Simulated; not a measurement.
# The hydrogen on a lattice site H_O in AlPO4 (P3_121) at charge 0, part 2 of 2

How does the lattice of AlPO4 (P3_121) respond to H_O at charge 0, and which states lie at the filling edge? The model is a cell of 72 host atoms with 1 O taken out and 1 H put in.

Plane-wave PAW DFT, PBEsol; relaxation and single points of a defect supercell.

So far: The starting structure; Relaxing the atoms, PBEsol.

## (2) Relaxing the atoms, PBEsol (continued)

Level of this step: plane-wave PAW DFT, PBEsol; relaxation of all atoms of a defect supercell.

Step by step:

```csv
step,energy less that of the first step (eV),largest force component (eV/Å)
1,0.0000,5.9425
2,-2.0056,3.5163
3,-3.1936,0.4581
4,-3.2439,0.6605
5,-3.2885,0.3305
6,-3.2972,0.1707
7,-3.3018,0.0340
8,-3.3023,0.0330
9,-3.3035,0.0399
10,-3.3038,0.0450
11,-3.3046,0.0364
12,-3.3048,0.0128
13,-3.3048,0.0128
```

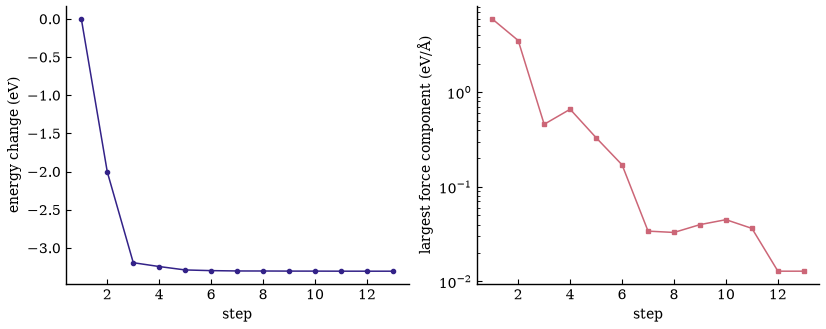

Energy and largest force along the relaxation.

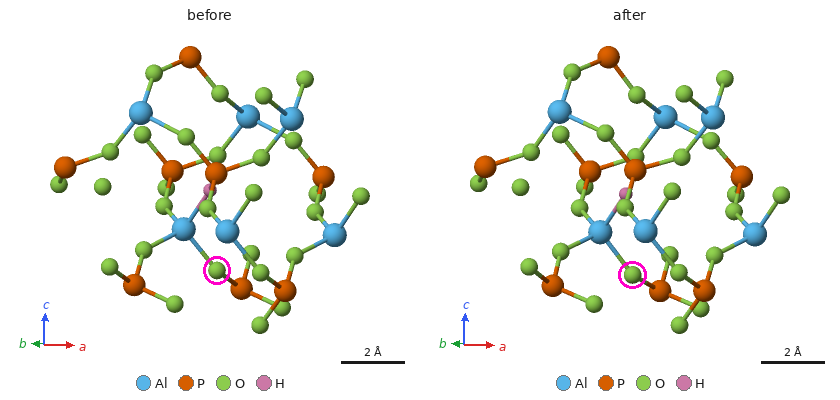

Before and after: the atoms that start within 5 Å of the centre. O29, which moves most, is ringed if it is among them. Bonds to atoms that aren't drawn are left out.

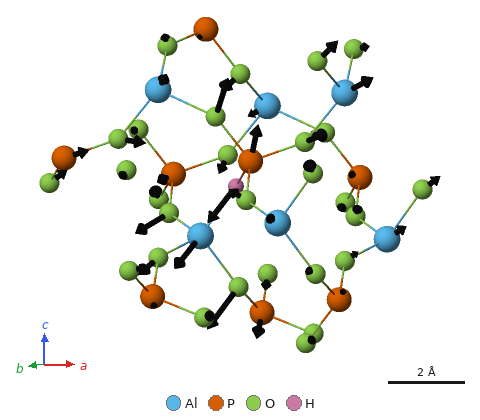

Displacements in the relaxation from the typed sites near the centre, exaggerated, the mean shift taken out; the longest in the cell stands for 0.19 Å. Bonds to atoms that aren't drawn are left out.

The atoms that moved most (Å, from the sites as typed, ahead of the random displacement, the mean shift of all atoms taken out):

```csv
atom,dx,dy,dz,length
O29,-0.110,0.071,-0.139,0.191
O18,0.052,-0.136,0.119,0.188
Al19,-0.091,0.114,-0.096,0.175
O31,-0.119,0.090,-0.061,0.161
H8,-0.097,0.032,-0.125,0.161
O10,0.084,-0.132,0.019,0.158
O33,0.021,0.115,-0.076,0.139
P6,0.024,-0.048,0.105,0.118
```

The largest force component ends at 0.0128 eV/Å, within the tolerance of 0.02 eV/Å. The energy fell by 3.30 eV, counted from the randomly displaced start.

Neighbours of H8 at the end:

```
atom  distance (Å)
  P6         1.739
Al19         1.759
 O13         2.499
 O10         2.761
 O16         2.772
 O18         2.798
 O31         2.857
 O29         2.929
```

## (3) Single point

The relaxed structure is kept and the sampling changed to a 2×2×2 shifted mesh. This run also reports how far each state near the gap is spread, and the spin density at the nuclei.

The sampling is now a 2×2×2 shifted mesh.

Input file q0_M1.point/input.yaml:

```yaml
crystal:
  checkpoint: "../q0_M1.relax.run"
  host: checkpoint
basis:
  ecutwfc: 420
  xc_grid: 2
hamiltonian:
  xc: pbesol
kpoints:
  mp_grid: { grid: [2, 2, 2], shift: [0.5, 0.5, 0.5] }
magnetization:
  spin_polarized: true
  initial_magnetization: 1
  spin_locking: { lock_magnetization: hard }
scf:
  occupations: { method: fermi_dirac, width: 0.01 }
  max_iter: 80
output:
  forces: true
  eigenvalues: true
  charged_corrections:
    epsilon: [2.41, 2.41, 2.45]
    static_epsilon: 4.71
    defect_position: [0.29277, 0.421418, 0.449534]
  eigenstates: { localisation: true }
  populations: true
  efg: {}
checkpoint:
  read: "../q0_M1.relax.run"
  write: "../q0_M1.point.run"
  compress: false
  write_wavefunctions: false
  write_every: 100000
```

Launch:

```sh
> dft run input.yaml --threads 4 --pin off --max-ram 7536MiB --backend cpu --events-out ev --progress --plain --runs-dir out
```

Numbers of over 12 decimals in the logs are rounded to 6 here.

The program printed:

```text
[...]
crystal.checkpoint: the structure is that of <dir>, a `relax` run, at its step 13: its result, under pbesol at a charge of 0 e; 72 atoms read, 0 with a starting moment; crystal.structure_sha256 for this input is
[...]
Crystal: 72 atoms, lattice volume = 946.487 Å³
Basis set: ecut = 420 eV, 18493 PW (Γ), exchange–correlation on 144×144×150 points (8 copies of the dense FFT grid, shifted against one another)
Bands: 262, of which v1, the nominal top of the filled ones, is band 190 counted from 1 (189 counted from 0)
Symmetry: 1 space group operations
[...]
k-points: 4 of 8 (time reversal used)
[...]
Starting moments: Σ|m| = 1 μB on 72 of 72 sites; this step starts from the density that it was given
[...]
SCF iter   5: F=-41616.757981 eV  HF=-41616.757981 eV  |F-HF|=1.55e-8  |Δ(HF+E_count)|=   8.63e-8  Δρ=1.16e-6 (↑1.16e-6 ↓1.12e-6)  dr2=3.87e-8  dr2_m=7.68e-11  M=1.000 μB ∫|m|=1.041 μB  ethr=2.64e-11  ⟨swp⟩=8.5  Hψ=7886  notcnv=0
SCF 1 converged in 5 iterations: F = -41616.757981 eV  dr2 = 3.87e-8
[...]
SCF converged after 5 iterations
Magnetization: 1.0000 μB (190.0000 up, 189.0000 down)
Absolute magnetization: 1.0457 μB (∫|ρ↑−ρ↓|, with the PAW one-centre terms)
[...]
Per-site moments (μB) at R_I (Å): [(0.00142052, 0.720288), (0.000133437, 0.717746), (1.4433251405759017e-6, 0.720017), [... 69 left out ...]
Free energy (F): -41616.757981 eV
[...]
Internal energy: -41616.757981 eV  (E = F + TS)
E sigma→0 (E₀):  -41616.757981 eV
Fermi energy:    6.083784 (↑ 6.810077, ↓ 4.257266) eV
[...]
--- Forces (eV/Å), atoms counted from 1 ---
  atom   1  Al    -0.00506311     0.00555656     0.00219377
  atom   2  Al    -0.00029015     0.00092056    -0.00047264
  [... 3 atoms left out ...]
  atom   6  P      0.00413435    -0.00085518     0.00532159
  [... 1 atom left out ...]
  atom   8  H      0.00037075     0.00794642     0.00230488
  [... 1 atom left out ...]
  atom  10  O      0.00877115    -0.00441488    -0.00060548
  [... 2 atoms left out ...]
  atom  13  O     -0.00055922    -0.00331428    -0.00687410
  [... 2 atoms left out ...]
  atom  16  O     -0.00771113     0.00462782     0.00420748
  [... 1 atom left out ...]
  atom  18  O     -0.00108487    -0.00755340     0.00537701
  atom  19  Al    -0.00569565    -0.00145059    -0.01208331
  [... 9 atoms left out ...]
  atom  29  O      0.00497007     0.00363986     0.01324399
  [... 1 atom left out ...]
  atom  31  O      0.00864005    -0.00800169    -0.00166029
  atom  32  O      0.00654960     0.00393374    -0.00306902
  [... 40 atoms left out ...]
  max |Σ_I F_I| component: 1.32e-4 eV/Å
--- PAW observables at the nuclei: V_zz in 10²¹ V/m², potentials from the cell's mean, atoms counted from 1 ---
  [... 10 lines on atoms farther from the defect left out ...]
  atom   6  P  V_zz =    -5.784459   η = 0.0503   by run symmetry: allowed
            electrostatic potential = -1488.115610 V   contact ρ = 15957.244829 e/Å³   contact ρ_s (e/Å³): all electrons +9.474748, valence +9.215187
  [... 2 lines on atoms farther from the defect left out ...]
  atom   8  H  V_zz =    +0.549993   η = 0.1857   by run symmetry: allowed
[...]
atom  10  O  V_zz =    +9.671537   η = 0.1513   by run symmetry: allowed
[...]
atom  13  O  V_zz =    +9.800911   η = 0.1695   by run symmetry: allowed
[...]
atom  16  O  V_zz =   +10.337128   η = 0.1813   by run symmetry: allowed
[...]
atom  18  O  V_zz =    +9.246785   η = 0.4045   by run symmetry: allowed
[...]
atom  19  Al V_zz =    +0.910876   η = 0.6970   by run symmetry: allowed
[...]
atom  29  O  V_zz =    +9.976760   η = 0.1553   by run symmetry: allowed
[...]
atom  31  O  V_zz =   +10.103136   η = 0.2158   by run symmetry: allowed
[...]
atom  32  O  V_zz =   +10.394450   η = 0.2070   by run symmetry: allowed
[...]
--- Band table (eV; the first three rows and the last of 8) ---
[...]
[... further k-points left out ...]
--- Löwdin populations: 72 sites ---
  site symbol       q [e]    m [muB]
     0     Al      1.6234     0.0126
     1     Al      1.6211     0.0063
  [... 3 atoms left out ...]
     5      P      3.2494     0.3871
  [... 1 atom left out ...]
     7      H      1.1511     0.0413
  [... 1 atom left out ...]
     9      O      6.7694     0.0455
  [... 2 atoms left out ...]
    12      O      6.7766     0.0156
  [... 2 atoms left out ...]
    15      O      6.7842     0.0127
  [... 1 atom left out ...]
    17      O      6.7643     0.0596
    18     Al      1.8397     0.2980
  [... 9 atoms left out ...]
    28      O      6.7829     0.0171
  [... 1 atom left out ...]
    30      O      6.7823     0.0219
    31      O      6.7923     0.0000
  [... 40 atoms left out ...]
  spilling = 0.014608 (of n_electrons = 379.000000)
```

Elapsed: 1.8 min, on 4 threads of Intel Xeon Platinum 8223CL at 3.00GHz (Skylake/Cascade Lake), shared host; peak memory 4.9 GiB; 6.2 min of CPU time.

The column dr2 measures how far the density is from self-consistency, as an energy; F and HF (Harris–Foulkes) agree once it is small.

Under PBEsol at a 2×2×2 shifted mesh the largest force component on this structure is 0.01 eV/Å.

From eigenstates.tsv, first k-point; energies on the run's zero. The participation number counts the atoms that a state is spread over, of 72; bands count from 0.

| spin | band | energy (eV) | occupation | participation | largest share on | share |
| --- | --- | --- | --- | --- | --- | --- |
| down | 183 | 1.803 | 1.00 | 36.9 | O36 | 0.06 |
| down | 184 | 1.813 | 1.00 | 37.2 | O53 | 0.05 |
| down | 185 | 1.855 | 1.00 | 30.6 | O69 | 0.07 |
| down | 186 | 1.873 | 1.00 | 35.2 | O49 | 0.05 |
| down | 187 | 1.905 | 1.00 | 33.4 | O53 | 0.07 |
| down | 188 | 1.918 | 1.00 | 41.1 | O14 | 0.04 |
| down | 189 | 6.598 | 0.00 | 6.0 | H8 | 0.26 |
| down | 190 | 8.402 | 0.00 | 67.1 | H8 | 0.02 |
| down | 191 | 8.936 | 0.00 | 42.0 | H8 | 0.08 |
| down | 192 | 9.169 | 0.00 | 62.3 | O15 | 0.03 |
| down | 193 | 9.307 | 0.00 | 51.8 | O69 | 0.04 |
| up | 184 | 1.809 | 1.00 | 34.8 | O53 | 0.05 |
| up | 185 | 1.851 | 1.00 | 33.6 | O33 | 0.06 |
| up | 186 | 1.861 | 1.00 | 32.9 | O51 | 0.06 |
| up | 187 | 1.898 | 1.00 | 31.7 | O68 | 0.08 |
| up | 188 | 1.909 | 1.00 | 35.3 | O35 | 0.07 |
| up | 189 | 5.576 | 1.00 | 5.9 | H8 | 0.27 |
| up | 190 | 8.367 | 0.00 | 64.8 | H8 | 0.04 |
| up | 191 | 8.818 | 0.00 | 25.1 | H8 | 0.14 |
| up | 192 | 9.114 | 0.00 | 54.0 | H8 | 0.06 |
| up | 193 | 9.262 | 0.00 | 47.8 | H8 | 0.05 |
| up | 194 | 9.406 | 0.00 | 38.6 | H8 | 0.09 |

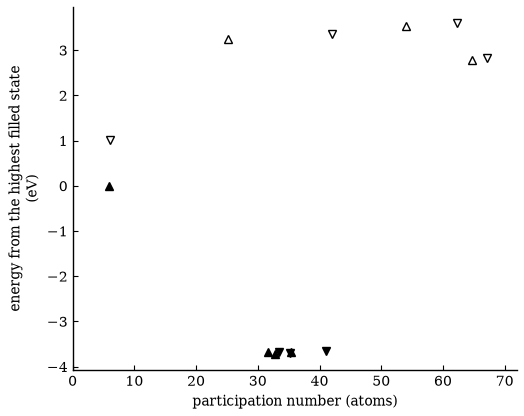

States next to the filling edge at the first k-point: energy against spread. Filled marks are occupied, open marks empty; triangles up and down are the spins.

Under PBEsol at the first k-point of a 2×2×2 shifted mesh, the highest filled state is spin up, spread over 6 of 72 atoms, and the lowest empty one, 1.02 eV above it, is spin down, spread over 6 of 72 atoms.

Valence electrons by atom (Löwdin), nearest atoms first, with the excess over far atoms of the same element, which can also hold differences between inequivalent host sites (the log counts sites from 0):

```
atom  distance from the centre (Å)  electrons  excess
  H8                          0.17      1.151       -
  P6                          1.62      3.249   0.476
Al19                          1.92      1.840   0.231
 O13                          2.47      6.777  -0.011
 O10                          2.61      6.769  -0.018
 O18                          2.70      6.764  -0.023
 O16                          2.92      6.784  -0.004
 O31                          2.97      6.782  -0.005
```

The largest moments in the atoms' spheres: P6 0.09, H8 0.08, O18 0.05, O10 0.04, Al19 0.04, O31 0.02 μB.

Isotropic hyperfine couplings from the contact spin densities (Fermi contact term with core polarisation, no dipolar part), the largest:

| atom | isotope | distance from the centre (Å) | contact spin density (e/Å³) | A (MHz) |
| --- | --- | --- | --- | --- |
| P6 | 31P | 1.62 | 9.47 | 2542.8 |
| Al19 | 27Al | 1.92 | 3.88 | 670.8 |
| O10 | 17O | 2.61 | 0.822 | -73.9 |
| H8 | 1H | 0.17 | 0.0960 | 63.6 |
| O18 | 17O | 2.70 | 0.456 | -41.0 |
| O29 | 17O | 3.06 | 0.432 | -38.8 |
| O13 | 17O | 2.47 | 0.396 | -35.6 |
| O31 | 17O | 2.97 | 0.354 | -31.8 |
| Al38 | 27Al | 4.27 | 0.181 | 31.3 |
| O16 | 17O | 2.92 | 0.345 | -31.0 |

## (4) What came out

```
charge                                                                 : 0
total moment                                                           : 1.00 μB, locked in the input
energy gained in the first finished relaxation of this state as set up : 3.30 eV, from the randomly displaced start
largest displacement from the ideal sites                              : 0.19 Å
neighbours of H8                                                       : P 1.74, Al 1.76, O 2.50, O 2.76, O 2.77, O 2.80, O 2.86 Å
move of H8 off its site                                                : 0.16 Å
highest filled state at the first k-point                              : spin up, spread over 6 of 72 atoms
lowest empty state at the first k-point                                : 1.02 eV above it, spin down, spread over 6 of 72 atoms
largest contact hyperfine coupling                                     : 2543 MHz (31P, P6)
```

What this shows: At charge 0 the cell relaxes by 3.30 eV from its start (a figure that depends in part on that start) in its first finished relaxation; after the last one (PBEsol) atoms stand up to 0.19 Å from the ideal sites; at the first k-point the highest filled state is spread over 6 of 72 atoms and the lowest empty one lies 1.02 eV above it. The energy fell by 3.305 eV from the randomly displaced start; against the sites as typed, O29 ends farthest off, by 0.19 Å, once the mean shift is taken out. What this leaves open: PBEsol makes the gap too small and tends to spread out bound carriers.

[Logs are printed without paths, hosts, clocks, repeated set-up lines and the standing remarks that a program may print on its own settings, such as how far it seeks lower states.]

[Hosts, paths, dates, database ids (printed as entryN), source tags and the programs' standing remarks are cut or masked in the printed files.]

[A defect's name tells the site on which it was built; relaxed atoms can leave that site.]

[For some hosts the program warned that the k-mesh of the response run may be too coarse for force constants and the static dielectric constant; such warnings are not shown here.]
